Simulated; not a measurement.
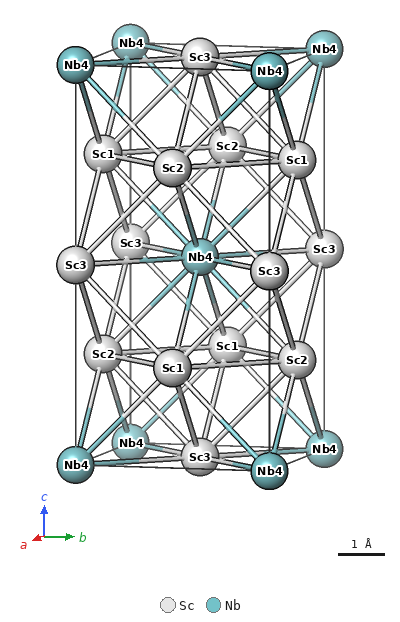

Figure 1. The structure as given in the input (ball-and-stick view of the cell 2 times as large as that of the calculation, set on its symmetry axes, seen slightly off an axis; atoms are numbered from 1 in the order of the input). An atom can appear more than once, as a periodic image. Near neighbours in the periodic cell (some may lie outside the picture): Sc has 4 Nb at 3.15 Å and 8 Sc at 3.15 Å; Nb has 12 Sc at 3.15 Å.

# Sc₃Nb: single-point calculation

The run: single-point calculation of Sc₃Nb (I4/mmm, 4 atoms in the cell). Method and program: DFT r2SCAN, scalar-relativistic, plane waves, PAW, no spin polarisation.

The structure derives from a Materials Project entry. It belongs to a series of runs on one base structure; here: structure listed in a database for this formula (I4/mmm, No. 139). Figures and captions count atoms from 1; the log counts them from 0 in places.

**Input file**
```yaml
crystal:
  lattice:
    - [-2.229538, 2.229538, 4.455053]
    - [2.229538, -2.229538, 4.455053]
    - [2.229538, 2.229538, -4.455053]
  atoms:
    - { symbol: Sc, position: [0.75, 0.25, 0.5] }
    - { symbol: Sc, position: [0.25, 0.75, 0.5] }
    - { symbol: Sc, position: [0.5, 0.5, 0.0] }
    - { symbol: Nb, position: [0.0, 0.0, 0.0] }
basis:
  ecutwfc: 500
kpoints:
  mp_grid: { grid: [6, 6, 6] }
hamiltonian:
  xc: r2scan
scf:
  occupations: { method: gaussian, width: 0.1 }
  lower_state_search: "off"
output:
  forces: true
  stress: true
  eigenvalues: true
```

Run as:
```bash
dft run input.yaml --threads 1 --pin off --max-ram 3072MiB --backend cpu --events-out ev --progress --plain --runs-dir out
```

**What the program printed**
```
Engine: dft, aarch64-unknown-linux-gnu
Pseudopotentials: kind: paw
Pseudopotential: Sc, paw, valence charge 11, recommended cutoff 500 eV (meta_gga), Sc.paw
Pseudopotential: Nb, paw, valence charge 13, recommended cutoff 500 eV (meta_gga), Nb.paw
Functional definition: r2SCAN
  parameter k0 = 0.174
  parameter k1 = 0.065
  parameter a1 = 4.9479
  exchange = r2scan_x(k0 = k0, k1 = k1, a1 = a1)
  correlation = r2scan_c
Crystal: 4 atoms, lattice volume = 88.581 Å³
Basis set: ecut = 500 eV, 2237 PW (Γ), exchange–correlation on 160×160×160 points (64 copies of the dense FFT grid, shifted against one another)
Bands: 28, of which v1, the nominal top of the filled ones, is band 23 counted from 1 (22 counted from 0)
Symmetry: 16 space group operations
Space group: I4/mmm (ITA 139), of the structure as read, at distance tolerance 4.5e-5 Å
k-points: 30 of 216
Non-local potential: Sc, projectors of the file, l = 0: 3, l = 1: 2, l = 2: 3, l = 3: 1
Non-local potential: Nb, projectors of the file, l = 0: 3, l = 1: 2, l = 2: 2, l = 3: 1
PAW form: soft (Blöchl's): semilocal exchange-correlation on the pseudo side does not see the compensation charge
PAW frozen core: Sc, regenerated for the run's functional (the file was generated under x = pbe(κ = 0.804, μ = 0.2195149727645171), c = pbe(β = 0.06672455060314922))
PAW frozen core: Nb, regenerated for the run's functional (the file was generated under x = pbe(κ = 0.804, μ = 0.2195149727645171), c = pbe(β = 0.06672455060314922))
PAW one-centre angular grid: Sc, 590 points (default); XC on 160 Gauss nodes
PAW one-centre angular grid: Nb, 590 points (default); XC on 160 Gauss nodes
Initial density: superposition of atomic densities (neutral atoms: chi_scale 0, normalization atom), corrected by the library's trained network
Initial wavefunctions: pseudopotential atomic-orbital guess
Functional: x = r2scan, c = r2scan; τ floored in thin density (d = 2e-4 eV/Å³)
SCF iter   1: F=-10984.493391 eV  HF=-10984.878468 eV  |F-HF|=3.85e-1  |Δ(HF+E_count)|=         —  Δρ=1.83e-2  dr2=5.70e-1  dr2_τ=2.40e-2  ethr=1.77e-3  ⟨swp⟩=4.0  Hψ=2974  notcnv=0
preconditioner: auto → Kerker (q_TF=auto, 2.446 Å⁻¹)  [metal: Δε(μ)=0.045 eV  Ē_g=2.596 eV  σ=0.100 eV  W_gap=0.25  n_scr=22 (ndim 8)  ℏωp=14.8 eV  f_vac=0.000  D(μ)=2.89/eV (n_scr^D=14)]
SCF iter   2: F=-10984.853031 eV  HF=-10984.904929 eV  |F-HF|=5.19e-2  |Δ(HF+E_count)|=   2.65e-2  Δρ=7.59e-3  dr2=8.03e-2  dr2_τ=2.32e-2  ethr=1.24e-3  ⟨swp⟩=2.3  Hψ=1467  notcnv=0  defer=4
SCF iter   3: F=-10984.893866 eV  HF=-10984.903173 eV  |F-HF|=9.31e-3  |Δ(HF+E_count)|=   1.76e-3  Δρ=4.29e-3  dr2=2.03e-2  dr2_τ=1.39e-3  ethr=1.75e-4  ⟨swp⟩=2.0  Hψ=1186  notcnv=0  defer=4
SCF iter   4: F=-10984.901812 eV  HF=-10984.902121 eV  |F-HF|=3.09e-4  |Δ(HF+E_count)|=   1.05e-3  Δρ=1.55e-3  dr2=2.10e-3  dr2_τ=1.08e-4  ethr=4.41e-5  ⟨swp⟩=2.0  Hψ=1115  notcnv=0  defer=4
SCF iter   5: F=-10984.902319 eV  HF=-10984.902322 eV  |F-HF|=3.23e-6  |Δ(HF+E_count)|=   2.01e-4  Δρ=3.70e-4  dr2=1.21e-4  dr2_τ=3.20e-6  ethr=4.57e-6  ⟨swp⟩=2.9  Hψ=1666  notcnv=0  defer=4
SCF iter   6: F=-10984.902334 eV  HF=-10984.902343 eV  |F-HF|=8.69e-6  |Δ(HF+E_count)|=   2.09e-5  Δρ=9.76e-5  dr2=1.34e-5  dr2_τ=8.11e-7  ethr=2.62e-7  ⟨swp⟩=2.1  Hψ=1475  notcnv=0  defer=4
SCF iter   7: F=-10984.902341 eV  HF=-10984.902341 eV  |F-HF|=2.93e-8  |Δ(HF+E_count)|=   1.88e-6  Δρ=2.17e-5  dr2=3.87e-7  dr2_τ=2.37e-8  ethr=2.92e-8  ⟨swp⟩=2.0  Hψ=1026  notcnv=0  defer=4
SCF iter   8: F=-10984.902341 eV  HF=-10984.902341 eV  |F-HF|=1.02e-7  |Δ(HF+E_count)|=   1.20e-7  Δρ=8.46e-6  dr2=1.42e-7  dr2_τ=4.34e-9  ethr=2.17e-10  ⟨swp⟩=6.1  Hψ=3159  notcnv=0
SCF iter   9: F=-10984.902341 eV  HF=-10984.902341 eV  |F-HF|=6.33e-10  |Δ(HF+E_count)|=   3.43e-9  Δρ=1.06e-6  dr2=1.58e-9  dr2_τ=2.45e-10  ethr=2.17e-10  ⟨swp⟩=3.5  Hψ=2379  notcnv=0
SCF 1 converged in 9 iterations: F = -10984.902341 eV  dr2 = 1.58e-9
  greatest PAW one-centre occupation: 1.000 electrons in one spin orbital (limit 2), on the Nb atom at site 3 (counted from 0), in its partial waves of l = 0
SCF converged after 9 iterations
Free energy (F): -10984.902341 eV
Harris-Foulkes:  -10984.902341 eV  (|F-HF|=6.33e-10)
Internal energy: -10984.887797 eV  (E = F + TS)
E sigma→0 (E₀):  -10984.895069 eV
Entropy (-TS):   -0.014544 eV (-3.636 meV/atom)
Fermi energy:    11.523539 eV
--- Per-component energies (eV) ---
  E_band       = -626.486960
  E_kinetic    = 1173.883446
  E_local      = -3211.248680  (includes V_loc(G=0)·N_el)
  E_nonlocal   = 365.804604
  E_hartree    = 1067.193690
  E_xc         = -468.958360
  E_vxc        = -659.732314  (∫ρ·V_xc dr)
  E_paw        = -5982.210790  (= ΣΔE_a)
  E_vpaw       = -472.401678  (= ΣTr[D̂ρ^β])
  E_aug_tail   = 0.000018  (compensation charges beyond the density's cutoff)
  E_vtau       = 42.821197  (kinetic-family band-sum trace: ∫τ·v_τ [+ j·A + Jᵃ·Aᵃ] dr)
  E_ewald      = -3928.443820
  E_core_change = -0.907906  (= ΣΔE_core)
  E_smearing   = -0.014544  (= −TS)
  E_closure    = 0.000000  (closes the sum)
  Σ components = -10984.902341   (vs F -10984.902341, Δ=0.00e0)
--- Forces (eV/Å), atoms counted from 1 ---
  atom   1  Sc     0.00000000     0.00000000     0.00000000
  atom   2  Sc     0.00000000    -0.00000000     0.00000000
  atom   3  Sc     0.00000000     0.00000000     0.00000000
  atom   4  Nb     0.00000000     0.00000000    -0.00000000
  max |Σ_I F_I| component: 1.10e-29 eV/Å
--- Stress (GPa, compression-positive) ---
       -0.002889       0.000000       0.000000
        0.000000      -0.002889       0.000000
        0.000000      -0.000000       0.343138
  P = ⅓ Tr σ = 0.1125 GPa (1.125 kbar)
--- Band table (eV; the first three rows and the last of 30) ---
  k-point 0: bands = ["-44.7130", "-39.9682", "-39.8709", "-39.8363", "-20.0895", "-20.0895", "-20.0645", "-17.7841", "-17.6713", "-17.6713", "-17.5861", "-17.5861", "-17.4712", "-17.3870", "-17.3711", "-17.3711", "5.6829", "9.2504", "10.0011", "10.1202", "10.6230", "10.9643", "10.9643", "11.8198", "11.8198", "13.0566", "13.1018", "13.1018"]
  k-point 1: bands = ["-44.7127", "-39.9613", "-39.8701", "-39.8440", "-20.0956", "-20.0848", "-20.0631", "-17.8078", "-17.6368", "-17.6173", "-17.5994", "-17.5988", "-17.4485", "-17.4430", "-17.4009", "-17.3659", "6.2262", "9.6516", "10.3114", "10.3470", "10.4155", "10.8132", "11.0885", "11.3047", "12.0967", "12.6868", "13.1125", "13.2413"]
  k-point 2: bands = ["-44.7122", "-39.9474", "-39.8685", "-39.8595", "-20.1082", "-20.0904", "-20.0611", "-17.8351", "-17.6588", "-17.6496", "-17.5738", "-17.5551", "-17.4516", "-17.4423", "-17.4021", "-17.3604", "7.6599", "9.4792", "9.6953", "10.5537", "10.6959", "11.2294", "11.2398", "11.5168", "12.2565", "12.6204", "12.6311", "13.0430"]
  k-point 29: bands = ["-44.7127", "-39.9407", "-39.8993", "-39.8367", "-20.0949", "-20.0949", "-20.0475", "-17.7283", "-17.7283", "-17.6635", "-17.5433", "-17.4867", "-17.4867", "-17.4621", "-17.4049", "-17.4049", "7.7152", "7.9718", "9.1379", "9.3762", "10.1447", "10.1447", "10.9078", "11.8424", "12.9053", "13.4964", "13.9387", "13.9387"]
```

**Summary**

- outcome: converged
- space group (tolerance 0.01 Å): I4/mmm (139)
- electrons treated: 46
- free energy: −10984.9023 eV
- Fermi energy: 11.524 eV
- gap on the k-point mesh: none (metallic)
- pressure: 0.11 GPa
- largest force (length of the vector): under 0.001 eV/Å
- hardware: 1 thread of Arm Neoverse V2, 24 GiB of memory available, shared host
- wall time: 13 s
- peak memory: 0.67 GiB
